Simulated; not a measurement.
# LaSe (Fm-3m): seeking the equilibrium cell

Where does the pressure of LaSe (Fm-3m) vanish?

Computed with an electronic-structure code (DFT PBE, scalar-relativistic, plane waves, PAW, unless a step's input says otherwise).

**The experiment to reproduce.**

From “Elastic constants and high-pressure structural transitions in lanthanum monochalcogenides from experiment and theory”, 2007, arxiv:cond-mat/0701778, for a powder of LaSe: lattice constant a 6.067 Å.

The results are compared with them further down.

## (1) The starting structure

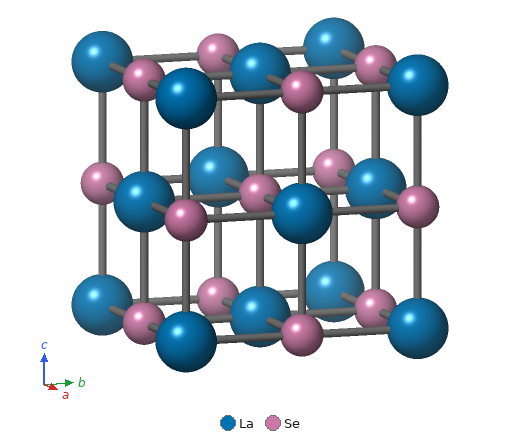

Start, viewed slightly off an axis; lanthanum blue, selenium pink. Atoms on the faces are drawn again on the opposite ones. The cell drawn here is the conventional one.

Coordinates:

```
La Se
1.0
     0.00000    3.03000    3.03000
     3.03000    0.00000    3.03000
     3.03000    3.03000    0.00000
La Se
1 1
Direct
  0.00000 0.00000 0.00000
  0.50000 0.50000 0.50000
```

## (2) First run, at the start cell

The input, input.yaml:

```yaml
crystal:
  lattice:
    - [0.0, 3.03, 3.03]
    - [3.03, 0.0, 3.03]
    - [3.03, 3.03, 0.0]
  atoms:
    - { symbol: La, position: [0.0, 0.0, 0.0] }
    - { symbol: Se, position: [0.5, 0.5, 0.5] }
basis:
  ecutwfc: 420
  ecutrho_ratio: 4
kpoints:
  mp_grid: { grid: [12, 12, 12] }
hamiltonian:
  xc: pbe
scf:
  occupations: { method: gaussian, width: 0.05 }
output:
  forces: true
  stress: true
  eigenvalues: true
```

Command:

```console
$ dft run input.yaml --threads 1 --pin off --max-ram 2560MiB --backend cpu --events-out ev --progress --plain --runs-dir out
```

Standard output (excerpt; [...] marks lines left out):

```text
Warning: RAYON_NUM_THREADS=1 ignored (pool sized by the plan → 1); use --threads N
[...]
Pseudopotentials: kind: paw
Pseudopotential: La, paw, valence charge 11, recommended cutoff 420 eV (normal), La.paw
Pseudopotential: Se, paw, valence charge 16, recommended cutoff 420 eV (normal), Se.paw
Functional definition: PBE
[...]
Crystal: 2 atoms, lattice volume = 55.636 Å³
Basis set: ecut = 420 eV, 1067 PW (Γ), exchange–correlation on 60×60×60 points (8 copies of the dense FFT grid, shifted against one another)
Bands: 18, of which v1, the nominal top of the filled ones, is band 14 counted from 1 (13 counted from 0)
Symmetry: 48 space group operations
Space group: Fm-3m (ITA 225), of the structure as read, at distance tolerance 3.8e-5 Å
k-points: 72 of 1728
[...]
SCF iter   1: F=—  HF=-11723.155815 eV  |F-HF|=—  |Δ(HF+E_count)|=         —  Δρ=1.43e-3  dr2=1.12e-3  ethr=1.77e-3  ⟨swp⟩=4.0  Hψ=5180  notcnv=0
[...]
SCF iter   6: F=-11723.155052 eV  HF=-11723.155051 eV  |F-HF|=2.88e-8  |Δ(HF+E_count)|=   2.85e-7  Δρ=9.38e-6  dr2=6.57e-8  ethr=3.70e-10  ⟨swp⟩=4.8  Hψ=5293  notcnv=0
[...]
SCF converged after 6 iterations
Free energy (F): -11723.155052 eV
[...]
E sigma→0 (E₀):  -11723.154270 eV
Entropy (-TS):   -0.001563 eV (-0.782 meV/atom)
Fermi energy:    12.221350 eV
[...]
--- Forces (eV/Å), atoms counted from 1 ---
  atom   1  La    -0.00000000     0.00000000    -0.00000000
  atom   2  Se     0.00000000    -0.00000000     0.00000000
[...]
--- Stress (GPa, compression-positive) ---
        1.628933       0.000000      -0.000000
        0.000000       1.628933      -0.000000
        0.000000       0.000000       1.628933
  P = ⅓ Tr σ = 1.6289 GPa (16.289 kbar)
--- Band table (eV; the first three rows and the last of 72) ---
  k-point 0: bands = ["-36.2752", "-36.2752", "-36.2660", "-36.2660", "-36.2660", "-21.0546", "-4.6433", "-4.6433", "-4.6433", "-1.9500", "9.2489", "9.2489", "9.2489", "12.3238", "12.3238", "12.3238", "13.2159", "13.2159"]
[...]
```

Wall time 3.9 s (1 thread of AMD EPYC 7R43 (Zen 3), shared host); peak memory 0.5 GiB.

Result: volume 27.818 Å³/atom, pressure 1.63 GPa, metallic.

## (3) Volume adjusted, run 2

input.yaml: that of step 2 with these lines changed.

```diff
@@ -2,5 +2,5 @@
   lattice:
-    - [0.0, 3.03, 3.03]
-    - [3.03, 0.0, 3.03]
-    - [3.03, 3.03, 0.0]
+    - [0.0, 3.0409286806, 3.0409286806]
+    - [3.0409286806, 0.0, 3.0409286806]
+    - [3.0409286806, 3.0409286806, 0.0]
   atoms:
```

Command:

```console
$ dft run input.yaml --threads 1 --pin off --max-ram 2560MiB --backend cpu --events-out ev --progress --plain --runs-dir out
```

Standard output (excerpt; [...] marks lines left out):

```text
Warning: RAYON_NUM_THREADS=1 ignored (pool sized by the plan → 1); use --threads N
[...]
[... 4 set-up lines as earlier in the session ...]
[...]
Crystal: 2 atoms, lattice volume = 56.240 Å³
Basis set: ecut = 420 eV, 1067 PW (Γ), exchange–correlation on 60×60×60 points (8 copies of the dense FFT grid, shifted against one another)
Bands: 18, of which v1, the nominal top of the filled ones, is band 14 counted from 1 (13 counted from 0)
[... 2 set-up lines as earlier in the session ...]
k-points: 72 of 1728
[...]
SCF iter   1: F=—  HF=-11723.160449 eV  |F-HF|=—  |Δ(HF+E_count)|=         —  Δρ=1.45e-3  dr2=1.16e-3  ethr=1.77e-3  ⟨swp⟩=4.0  Hψ=5176  notcnv=0
[...]
SCF iter   6: F=-11723.159668 eV  HF=-11723.159668 eV  |F-HF|=2.71e-8  |Δ(HF+E_count)|=   3.10e-7  Δρ=9.61e-6  dr2=7.10e-8  ethr=3.70e-10  ⟨swp⟩=4.8  Hψ=5418  notcnv=0
[...]
SCF converged after 6 iterations
Free energy (F): -11723.159668 eV
[...]
E sigma→0 (E₀):  -11723.158880 eV
Entropy (-TS):   -0.001576 eV (-0.788 meV/atom)
Fermi energy:    12.078888 eV
[...]
--- Forces (eV/Å), atoms counted from 1 ---
  atom   1  La    -0.00000000    -0.00000000     0.00000000
  atom   2  Se     0.00000000    -0.00000000    -0.00000000
[...]
--- Stress (GPa, compression-positive) ---
        0.827040       0.000000       0.000000
        0.000000       0.827040       0.000000
       -0.000000      -0.000000       0.827040
  P = ⅓ Tr σ = 0.8270 GPa (8.270 kbar)
--- Band table (eV; the first three rows and the last of 72) ---
  k-point 0: bands = ["-36.4190", "-36.4190", "-36.4101", "-36.4101", "-36.4101", "-21.2316", "-4.8205", "-4.8205", "-4.8205", "-2.0732", "9.1060", "9.1060", "9.1060", "12.1841", "12.1841", "12.1841", "13.0623", "13.0623"]
[...]
```

Run time: 3.7 s. Hardware: 1 thread of AMD EPYC 7R43 (Zen 3), shared host; peak memory 0.48 GiB.

Result: volume 28.120 Å³/atom, pressure 0.83 GPa, metallic.

## (4) Volume adjusted, run 3

input.yaml: that of step 3 with these lines changed.

```diff
@@ -2,5 +2,5 @@
   lattice:
-    - [0.0, 3.0409286806, 3.0409286806]
-    - [3.0409286806, 0.0, 3.0409286806]
-    - [3.0409286806, 3.0409286806, 0.0]
+    - [0.0, 3.0528302846, 3.0528302846]
+    - [3.0528302846, 0.0, 3.0528302846]
+    - [3.0528302846, 3.0528302846, 0.0]
   atoms:
```

Command:

```console
$ dft run input.yaml --threads 1 --pin off --max-ram 2560MiB --backend cpu --events-out ev --progress --plain --runs-dir out
```

Standard output (excerpt; [...] marks lines left out):

```text
Warning: RAYON_NUM_THREADS=1 ignored (pool sized by the plan → 1); use --threads N
[...]
[... 4 set-up lines as earlier in the session ...]
[...]
Crystal: 2 atoms, lattice volume = 56.903 Å³
Basis set: ecut = 420 eV, 1139 PW (Γ), exchange–correlation on 60×60×60 points (8 copies of the dense FFT grid, shifted against one another)
Bands: 18, of which v1, the nominal top of the filled ones, is band 14 counted from 1 (13 counted from 0)
[... 2 set-up lines as earlier in the session ...]
k-points: 72 of 1728
[...]
SCF iter   1: F=—  HF=-11723.162171 eV  |F-HF|=—  |Δ(HF+E_count)|=         —  Δρ=1.48e-3  dr2=1.20e-3  ethr=1.77e-3  ⟨swp⟩=4.0  Hψ=5165  notcnv=0
[...]
SCF iter   6: F=-11723.161361 eV  HF=-11723.161361 eV  |F-HF|=2.18e-8  |Δ(HF+E_count)|=   3.41e-7  Δρ=9.89e-6  dr2=7.69e-8  ethr=3.70e-10  ⟨swp⟩=4.1  Hψ=5622  notcnv=0
[...]
SCF converged after 6 iterations
Free energy (F): -11723.161361 eV
[...]
E sigma→0 (E₀):  -11723.160567 eV
Entropy (-TS):   -0.001589 eV (-0.794 meV/atom)
Fermi energy:    11.925620 eV
[...]
--- Forces (eV/Å), atoms counted from 1 ---
  atom   1  La    -0.00000000     0.00000000    -0.00000000
  atom   2  Se     0.00000000    -0.00000000     0.00000000
[...]
--- Stress (GPa, compression-positive) ---
        0.000047       0.000000       0.000000
        0.000000       0.000047       0.000000
        0.000000       0.000000       0.000047
  P = ⅓ Tr σ = 0.0000 GPa (0.000 kbar)
--- Band table (eV; the first three rows and the last of 72) ---
  k-point 0: bands = ["-36.5734", "-36.5734", "-36.5647", "-36.5647", "-36.5647", "-21.4221", "-5.0113", "-5.0113", "-5.0113", "-2.2051", "8.9527", "8.9527", "8.9527", "12.0337", "12.0337", "12.0337", "12.8971", "12.8971"]
[...]
```

It took 3.9 s on 1 thread of AMD EPYC 7R43 (Zen 3), shared host; peak memory 0.48 GiB.

This gives: volume 28.452 Å³/atom, pressure 0.00 GPa, no gap.

## (5) The runs together

```
run  functional  volume (Å³/atom)  pressure (GPa)  energy from the first of its functional (meV/atom)    k mesh
  1         PBE            27.818            1.63                                                 0.0  12×12×12
  2         PBE            28.120            0.83                                                -2.3  12×12×12
  3         PBE            28.452            0.00                                                -3.1  12×12×12
```

## (6) Outcome

```
         quantity                                                                      value
           volume                                                             28.452 Å³/atom
         pressure                                                                   0.00 GPa
conventional cell  a = 6.106 Å, b = 6.106 Å, c = 6.106 Å, α = 90.00°, β = 90.00°, γ = 90.00°
  gap on the mesh                                                               none (metal)
```

The volume went from 27.82 to 28.45 Å³/atom (+2.3 %), where 0.00 GPa is left. Measured lattice constant a of LaSe: 6.067 Å (powder; “Elastic constants and high-pressure structural transitions in lanthanum monochalcogenides from experiment and theory”, 2007, arxiv:cond-mat/0701778). This calculation gives 6.106 Å (+0.6 %). The calculation has no thermal expansion or zero-point motion. Spin polarisation wasn't allowed in this run.
